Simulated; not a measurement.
# CH₂F₂Si (SMILES FC=[SiH]F): functionals against CCSD(T) at one geometry

Aim: energy, forces and dipole at a structure displaced at random from a GFN2-xTB minimum, from CCSD(T) and from density functionals.

Program: an electronic-structure code, Gaussian basis. Level of theory: single points in def2-TZVPP. These are calculated values, not measurements.

Cores are frozen in the correlated methods.

### 1 The starting structure

SMILES `FC=[SiH]F`, 6 atoms, charge 0, spin multiplicity 1.

Atoms are counted from 1 here; the program's logs count them from 0.

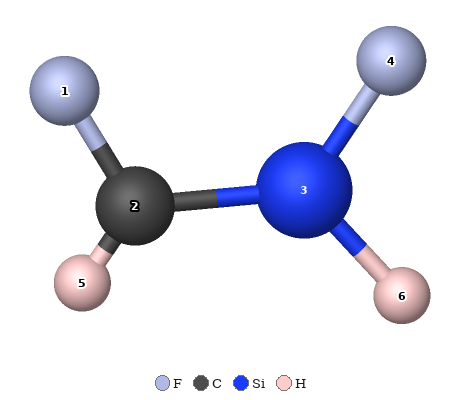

The starting geometry (fluorine light blue, carbon dark grey, silicon blue, hydrogen pink); atoms are numbered from 1 in the order of the file.

Geometry (Å):

```
F     1.0847   -1.4749   -0.9375
C     0.9251   -0.1305   -0.4597
Si   -0.6380    0.2726    0.3644
F    -1.7356   -0.8378    0.9634
H     1.5874    0.5272   -0.8193
H    -1.0769    1.6107    0.9676
```

### 2 CCSD(T)/def2-TZVPP

run/in.yaml reads:

```yaml
crystal:
  periodic: [false, false, false]
  atoms:
    - {symbol: F, position_ang: [1.084700, -1.474900, -0.937500]}
    - {symbol: C, position_ang: [0.925100, -0.130500, -0.459700]}
    - {symbol: Si, position_ang: [-0.638000, 0.272600, 0.364400]}
    - {symbol: F, position_ang: [-1.735600, -0.837800, 0.963400]}
    - {symbol: H, position_ang: [1.587400, 0.527200, -0.819300]}
    - {symbol: H, position_ang: [-1.076900, 1.610700, 0.967600]}
basis:
  gaussian: {orbitals: def2-TZVPP}
correlation: {method: ccsd_t}
output: {forces: true}
```

The command line of these runs was not kept.

Log (excerpt; [...] marks lines left out):

```text
Functional definition: HF
  name "HF"
  cite "Fock, Z. Phys. 61, 126 (1930) doi:10.1007/BF01340294"
  parent pbe
[...]
1010 factors; integrals over basis functions are off by at most 9.8e-4 eV
[...]
mean field -14337.54711492 eV, -526.8951381347 hartree, gradient 2.9e-6 eV, S^2 0.000000; 0 other end points of the search recorded, 0 dependent functions left out; unrestricted orbitals would lower it
8 core orbitals not correlated: weight in the atoms' cores, before any rotation towards them, 1.000 or more for the frozen orbitals, at most 0.000 for the correlated occupied ones
reference -14337.54711492 eV, -526.8951381347 hartree; 12, 12 occupied and 143, 143 virtual orbitals, 1010 factors
second order -21.28941989 eV of doubles, -0.00000000 eV of singles
cycle   1  -21.10075832 eV  change    1.9e-1 eV  update   1.2e-1
[...]
cycle  14  -21.77737236 eV  change   -2.3e-6 eV  update   2.4e-6
perturbative correction -0.83871414 eV, -0.0308221762 hartree
[...]
working
Total energy: -14360.16320142 eV, -527.7262639839 hartree
Atom 0 at     1.084700    -1.474900    -0.937500 Å, force     0.005645     2.185657     0.748919 eV/Å
Atom 1 at     0.925100    -0.130500    -0.459700 Å, force    -4.555855    -4.112286     1.794545 eV/Å
Atom 2 at    -0.638000     0.272600     0.364400 Å, force    -0.274567    -0.830657     0.366045 eV/Å
Atom 3 at    -1.735600    -0.837800     0.963400 Å, force     1.774524     1.379591    -1.030018 eV/Å
Atom 4 at     1.587400     0.527200    -0.819300 Å, force     2.428118     2.285191    -1.403555 eV/Å
Atom 5 at    -1.076900     1.610700     0.967600 Å, force     0.622134    -0.907496    -0.475936 eV/Å
Dipole moment:    -0.006712     0.560654     0.060357 e Å
```

Run time: 98 s. Hardware: 4 threads, shared host; peak memory 2.4 GiB.

### 3 PBE0-D4/def2-TZVPP

Edit run/in.yaml of step 2 so:

```diff
@@ -11,3 +11,3 @@
   gaussian: {orbitals: def2-TZVPP}
-correlation: {method: ccsd_t}
-output: {forces: true}
+hamiltonian: {xc: pbe0, dispersion: d4}
+output: {forces: true, orbitals: {seedname: orbitals}}
```

Log (excerpt; [...] marks lines left out):

```text
Functional definition: PBE0
  name "PBE0"
  cite "Adamo & Barone, J. Chem. Phys. 110, 6158 (1999) doi:10.1063/1.478522"
  cite "Perdew, Burke & Ernzerhof, Phys. Rev. Lett. 77, 3865 (1996) doi:10.1103/PhysRevLett.77.3865"
[... 1 set-up line as earlier in the session ...]
[...]
901 factors; their error is unknown
[...]
mean field -14372.83803620 eV, -528.1920555710 hartree, gradient 2.4e-5 eV, S^2 0.000000; 0 other end points of the search recorded, 0 dependent functions left out
[...]
reference -14372.83806153 eV, -528.1920565016 hartree; 20, 20 occupied and 143, 143 virtual orbitals, 901 factors
Total energy: -14372.91758960 eV, -528.1949791044 hartree
Atom 0 at     1.084700    -1.474900    -0.937500 Å, force    -0.015332     2.551049     0.884108 eV/Å
Atom 1 at     0.925100    -0.130500    -0.459700 Å, force    -5.022234    -4.406834     1.848730 eV/Å
Atom 2 at    -0.638000     0.272600     0.364400 Å, force     0.225484    -1.037373     0.201173 eV/Å
Atom 3 at    -1.735600    -0.837800     0.963400 Å, force     1.770811     1.413239    -1.060808 eV/Å
Atom 4 at     1.587400     0.527200    -0.819300 Å, force     2.477571     2.313689    -1.415933 eV/Å
Atom 5 at    -1.076900     1.610700     0.967600 Å, force     0.563700    -0.833770    -0.457270 eV/Å
Dipole moment:    -0.032927     0.567334     0.062820 e Å
```

It took 1.4 s on 4 threads, shared host; peak memory 0.3 GiB.

### 4 wB97M-V/def2-TZVPP

Edit run/in.yaml of step 3 so:

```diff
@@ -11,3 +11,3 @@
   gaussian: {orbitals: def2-TZVPP}
-hamiltonian: {xc: pbe0, dispersion: d4}
-output: {forces: true, orbitals: {seedname: orbitals}}
+hamiltonian: {xc: {name: wB97M-V}}
+output: {forces: true}
```

Log (excerpt; [...] marks lines left out):

```text
Functional definition: wB97M-V
  name "wB97M-V"
  cite "Mardirossian & Head-Gordon, J. Chem. Phys. 144, 214110 (2016) doi:10.1063/1.4952647"
  cite "Becke, J. Chem. Phys. 107, 8554 (1997) doi:10.1063/1.475007"
  cite "Vydrov & Van Voorhis, J. Chem. Phys. 133, 244103 (2010) doi:10.1063/1.3521275"
  # Of w^i u^j: cxij and so on, Table III.
[...]
  gx(w, u) = 1 - cx + cx01*u + cx10*w
  gss(w, u) = css00 + css04*u^4 + css10*w + css20*w^2 + css43*w^4*u^3
  gos(w, u) = cos00 + cos10*w + (cos20 + cos21*u)*w^2 + (cos60 + cos61*u)*w^6
[...]
      + integral(e_c_pw_mod_opposite_spin*gos(b97_w_opposite, b97_u_opposite)) + vv10(b, c)
901 factors; their error is unknown
187 factors; integrals over basis functions are off by at most 1.0e-5 eV
[...]
mean field -14380.38091150 eV, -528.4692511254 hartree, gradient 2.2e-5 eV, S^2 0.000000; 0 other end points of the search recorded, 0 dependent functions left out
[...]
reference -14380.38095178 eV, -528.4692526055 hartree; 20, 20 occupied and 143, 143 virtual orbitals, 901 factors
Total energy: -14380.38095178 eV, -528.4692526055 hartree
Atom 0 at     1.084700    -1.474900    -0.937500 Å, force     0.001805     2.232142     0.779483 eV/Å
Atom 1 at     0.925100    -0.130500    -0.459700 Å, force    -5.208365    -3.918319     2.015253 eV/Å
Atom 2 at    -0.638000     0.272600     0.364400 Å, force     0.508709    -0.929693     0.138493 eV/Å
Atom 3 at    -1.735600    -0.837800     0.963400 Å, force     1.700024     1.371395    -1.031937 eV/Å
Atom 4 at     1.587400     0.527200    -0.819300 Å, force     2.399767     2.233506    -1.363082 eV/Å
Atom 5 at    -1.076900     1.610700     0.967600 Å, force     0.598061    -0.989031    -0.538209 eV/Å
Dipole moment:    -0.065739     0.580936     0.073419 e Å
```

It took 3.9 s on 4 threads, shared host; peak memory 0.38 GiB.

### 5 r2SCAN-D4/def2-TZVPP

Edit run/in.yaml of step 4 so:

```diff
@@ -11,3 +11,3 @@
   gaussian: {orbitals: def2-TZVPP}
-hamiltonian: {xc: {name: wB97M-V}}
+hamiltonian: {xc: r2scan, dispersion: d4}
 output: {forces: true}
```

Log (excerpt; [...] marks lines left out):

```text
Functional definition: r2SCAN
  name "r2SCAN"
  cite "Furness, Kaplan, Ning, Perdew & Sun, J. Phys. Chem. Lett. 11, 8208 (2020) doi:10.1021/acs.jpclett.0c02405"
  cite "Furness, Kaplan, Ning, Perdew & Sun, J. Phys. Chem. Lett. 11, 9248 (2020) doi:10.1021/acs.jpclett.0c03077"
  parent r2scan
[...]
898 factors; their error is unknown
[...]
mean field -14379.17617333 eV, -528.4249778142 hartree, gradient 4.1e-5 eV, S^2 0.000000; 0 other end points of the search recorded, 0 dependent functions left out
[...]
reference -14379.17618294 eV, -528.4249781675 hartree; 20, 20 occupied and 143, 143 virtual orbitals, 898 factors
Total energy: -14379.19821637 eV, -528.4257878808 hartree
Atom 0 at     1.084700    -1.474900    -0.937500 Å, force     0.030850     2.244450     0.767120 eV/Å
Atom 1 at     0.925100    -0.130500    -0.459700 Å, force    -4.860083    -4.116758     1.901485 eV/Å
Atom 2 at    -0.638000     0.272600     0.364400 Å, force     0.038981    -0.908240     0.234730 eV/Å
Atom 3 at    -1.735600    -0.837800     0.963400 Å, force     1.724304     1.326162    -1.024295 eV/Å
Atom 4 at     1.587400     0.527200    -0.819300 Å, force     2.484025     2.275997    -1.439080 eV/Å
Atom 5 at    -1.076900     1.610700     0.967600 Å, force     0.581923    -0.821611    -0.439959 eV/Å
Dipole moment:    -0.012333     0.529558     0.052660 e Å
```

Run time: 2.1 s. Hardware: 4 threads, shared host; peak memory 0.18 GiB.

### 6 PBE-D4/def2-TZVPP

Edit run/in.yaml of step 5 so:

```diff
@@ -11,3 +11,3 @@
   gaussian: {orbitals: def2-TZVPP}
-hamiltonian: {xc: r2scan, dispersion: d4}
+hamiltonian: {xc: pbe, dispersion: d4}
 output: {forces: true}
```

The log in run was not kept; the run's report gives a total energy of -14372.460668 eV.

It took 1 s on 4 threads, shared host; peak memory 0.16 GiB.

### 7 B97M-V/def2-TZVPP

Edit run/in.yaml of step 6 so:

```diff
@@ -11,3 +11,3 @@
   gaussian: {orbitals: def2-TZVPP}
-hamiltonian: {xc: pbe, dispersion: d4}
+hamiltonian: {xc: {name: B97M-V}}
 output: {forces: true}
```

Log (excerpt; [...] marks lines left out):

```text
Functional definition: B97M-V
  name "B97M-V"
  cite "Mardirossian & Head-Gordon, J. Chem. Phys. 142, 074111 (2015) doi:10.1063/1.4907719"
[... 2 set-up lines as earlier in the session ...]
  # Of w^i u^j: cxij and so on, Table III.
[...]
  gx(w, u) = cx00 + cx01*u + cx02*u^2 + (cx10 + cx11*u)*w
  gss(w, u) = css00 + css02*u^2 + css10*w + (css32*w^3 + css42*w^4)*u^2
  gos(w, u) = cos00 + cos01*u + cos03*u^3 + cos10*w + cos32*w^3*u^2
[...]
      + integral(e_c_pw_mod_opposite_spin*gos(b97_w_opposite, b97_u_opposite)) + vv10(b, c)
898 factors; their error is unknown
[...]
mean field -14378.73089400 eV, -528.4086141008 hartree, gradient 1.3e-5 eV, S^2 0.000000; 0 other end points of the search recorded, 0 dependent functions left out
[...]
reference -14378.73094367 eV, -528.4086159260 hartree; 20, 20 occupied and 143, 143 virtual orbitals, 898 factors
Total energy: -14378.73094367 eV, -528.4086159260 hartree
Atom 0 at     1.084700    -1.474900    -0.937500 Å, force    -0.008742     2.428998     0.813834 eV/Å
Atom 1 at     0.925100    -0.130500    -0.459700 Å, force    -4.780602    -4.094648     1.910334 eV/Å
Atom 2 at    -0.638000     0.272600     0.364400 Å, force    -0.014867    -1.127509     0.201334 eV/Å
Atom 3 at    -1.735600    -0.837800     0.963400 Å, force     1.900666     1.519818    -1.104410 eV/Å
Atom 4 at     1.587400     0.527200    -0.819300 Å, force     2.313806     2.121755    -1.386128 eV/Å
Atom 5 at    -1.076900     1.610700     0.967600 Å, force     0.589739    -0.848414    -0.434964 eV/Å
Dipole moment:    -0.009872     0.517967     0.048992 e Å
```

Wall time 3.7 s (4 threads, shared host); peak memory 0.22 GiB.

### 8 LC-wPBE/def2-TZVPP

Edit run/in.yaml of step 7 so:

```diff
@@ -11,3 +11,3 @@
   gaussian: {orbitals: def2-TZVPP}
-hamiltonian: {xc: {name: B97M-V}}
+hamiltonian: {xc: {name: LC-wPBE}}
 output: {forces: true}
```

The log in run was not kept; the run's report gives a total energy of -14376.236898 eV.

It took 1.3 s on 4 threads, shared host; peak memory 0.2 GiB.

### 9 Comparison

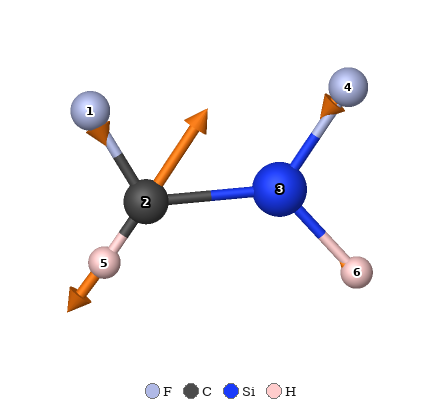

Forces at CCSD(T); the longest arrow is 6.39 eV/Å.

```tsv
method	RMS force component (eV/Å)	RMS error against CCSD(T) (eV/Å)	angle to CCSD(T) forces (°)	dipole (D)
CCSD(T)	1.940	reference	reference	2.71
PBE0-D4	2.075	0.210	4.6	2.75
wB97M-V	2.019	0.260	7.2	2.83
r2SCAN-D4	1.987	0.118	3.2	2.56
PBE-D4	1.925	0.236	7.0	2.44
B97M-V	1.991	0.149	4.1	2.50
LC-wPBE	2.141	0.375	8.9	2.97
```

Energy less the free neutral atoms in their ground states at the same level (atoms from separate runs):

Differences are taken before rounding.

```tsv
method	rung	energy less atoms (kJ/mol)	from CCSD(T) (kJ/mol)
PBE-D4	GGA	-2157.8	-141.9
r2SCAN-D4	meta-GGA	-2091.1	-75.3
B97M-V	meta-GGA	-2085.0	-69.1
PBE0-D4	hybrid	-2062.9	-47.0
LC-wPBE	range-separated hybrid	-2056.9	-41.0
wB97M-V	range-separated hybrid	-2078.3	-62.5
Hartree-Fock	wavefunction	-1387.8	+628.0
MP2	wavefunction	-2082.7	-66.8
CCSD	wavefunction	-1964.8	+51.0
CCSD(T)	wavefunction	-2015.9	0
```

Cost and force error (times from a shared host):

```tsv
method	time	RMS force error (eV/Å)
CCSD(T)	98 s	0
PBE0-D4	1.4 s	0.210
wB97M-V	3.9 s	0.260
r2SCAN-D4	2.1 s	0.118
PBE-D4	1 s	0.236
B97M-V	3.7 s	0.149
LC-wPBE	1.3 s	0.375
```

### 10 Outcome

| quantity | value |
| --- | --- |
| energy less free atoms, CCSD(T)/def2-TZVPP | -2015.9 kJ/mol |
| RMS force component | 1.925 to 2.141 eV/Å over the methods |
| RMS force error | PBE0-D4 0.210, wB97M-V 0.260, r2SCAN-D4 0.118, PBE-D4 0.236, B97M-V 0.149, LC-wPBE 0.375 eV/Å |
| HOMO and LUMO, PBE0-D4 | -6.61 and -1.79 eV |
| T1 diagnostic | 0.017 |

**Reading.** Against CCSD(T) the functionals' energies less atoms differ by -141.9 to -41.0 kJ/mol, PBE-D4 by -141.9 kJ/mol. CCSD(T) in triple zeta still lacks some correlation energy of the bonds, so part of these gaps is its own basis error and they don't rank the functionals. For forces r2SCAN-D4 does best and LC-wPBE worst. Frozen-core CCSD(T) forces in triple zeta carry basis errors of their own, and this is one geometry, so small gaps rank nothing. The restricted Hartree–Fock reference is unstable towards an unrestricted one at one or more of these structures.
